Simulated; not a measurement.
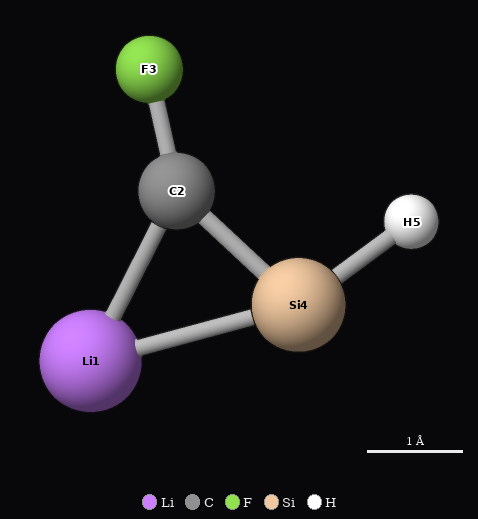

The input geometry (ball-and-stick view, seen on its broad side; atoms are numbered from 1 in the order of the input). Sticks mark near contacts. Bond lengths as drawn: C–F 1.31 Å, C–Li 2.08 Å, C–Si 1.76 Å, H–Si 1.52 Å and Li–Si 2.36 Å.

## Single-point calculation, with input and output: CHFLiSi

System: CHFLiSi, multiplicity 2.
Method: UKS wB97M-V/def2-TZVPP.

The geometry is a minimum found at another level. The geometry comes from this level: PBE0-D4/def2-TZVP.

**Input file**
```yaml
crystal:
  periodic: [false, false, false]
  atoms:
    - {symbol: Li, position_ang: [-1.108891, -1.685938, -0.098077]}
    - {symbol: C, position_ang: [0.388678, -0.344635, 0.421226]}
    - {symbol: F, position_ang: [1.154814, -0.113686, 1.464499]}
    - {symbol: Si, position_ang: [-0.320237, 0.334021, -1.039863]}
    - {symbol: H, position_ang: [-0.114353, 1.810237, -0.747785]}
basis:
  gaussian: {orbitals: def2-TZVPP}
magnetization: {spin_polarized: true, initial_magnetization: 1}
hamiltonian: {xc: {name: wB97M-V}}
```

Hardware: 2 threads of Arm Neoverse V1, 23 GiB of memory available, shared host.

Launched with:
```bash
dft run in.yaml --threads 2 --pin off --events-out ev --progress --plain --max-ram 4352MiB
```

**What the program printed**
```
Functional definition: wB97M-V
  name "wB97M-V"
  cite "Mardirossian & Head-Gordon, J. Chem. Phys. 144, 214110 (2016) doi:10.1063/1.4952647"
  cite "Becke, J. Chem. Phys. 107, 8554 (1997) doi:10.1063/1.475007"
  cite "Vydrov & Van Voorhis, J. Chem. Phys. 133, 244103 (2010) doi:10.1063/1.3521275"
  # Of w^i u^j: cxij and so on, Table III.
  parameter omega = 0.3/bohr
  parameter cx = 0.15
  parameter cx01 = 1.007
  parameter cx10 = 0.259
  parameter css00 = 0.443
  parameter css04 = -1.437
  parameter css10 = -4.535
  parameter css20 = -3.390
  parameter css43 = 4.278
  parameter cos00 = 1.000
  parameter cos10 = 1.358
  parameter cos20 = 2.924
  parameter cos21 = -8.812
  parameter cos60 = -1.390
  parameter cos61 = 9.142
  parameter b = 6.0
  parameter c = 0.01
  gx(w, u) = 1 - cx + cx01*u + cx10*w
  gss(w, u) = css00 + css04*u^4 + css10*w + css20*w^2 + css43*w^4*u^3
  gos(w, u) = cos00 + cos10*w + (cos20 + cos21*u)*w^2 + (cos60 + cos61*u)*w^6
  exchange = spin_sum(e_x_unif_sr(omega)*gx(b97_w, b97_u_x)) + cx*exact_x_sr(omega) + exact_x_lr(omega)
  correlation = spin_sum(e_c_pw_mod_same_spin*gss(b97_w, b97_u_same))
      + integral(e_c_pw_mod_opposite_spin*gos(b97_w_opposite, b97_u_opposite)) + vv10(b, c)
831 factors; their error is unknown
202 factors; integrals over basis functions are off by at most 2.3e-5 eV
mean field evaluation 1: about -11846.4069 eV, gradient 2.1e1 eV
mean field evaluation 2: about -11846.4340 eV, gradient 2.2e1 eV
mean field evaluation 4: about -11848.8702 eV, gradient 9.3e-1 eV
mean field evaluation 8: about -11848.8981 eV, gradient 1.2e-1 eV
mean field evaluation 16: about -11848.9088 eV, gradient 5.7e-3 eV
mean field evaluation 32: about -11848.9088 eV, gradient 7.7e-6 eV
mean field -11848.90882247 eV, -435.4393677467 hartree, gradient 7.7e-6 eV, S^2 0.763793; 2 other end points of the search recorded, 0 dependent functions left out
reference -11848.90887335 eV, -435.4393696169 hartree; 17, 16 occupied and 120, 121 virtual orbitals, 831 factors
Total energy: -11848.90887335 eV, -435.4393696169 hartree
```

**Key numbers**

- outcome: converged
- total energy: −11848.9089 eV
- ⟨S²⟩: 0.764
- SCF solution under orbital rotations: stable
- wall time: 22 s (CPU time 42 s)
- peak memory: 0.45 GiB
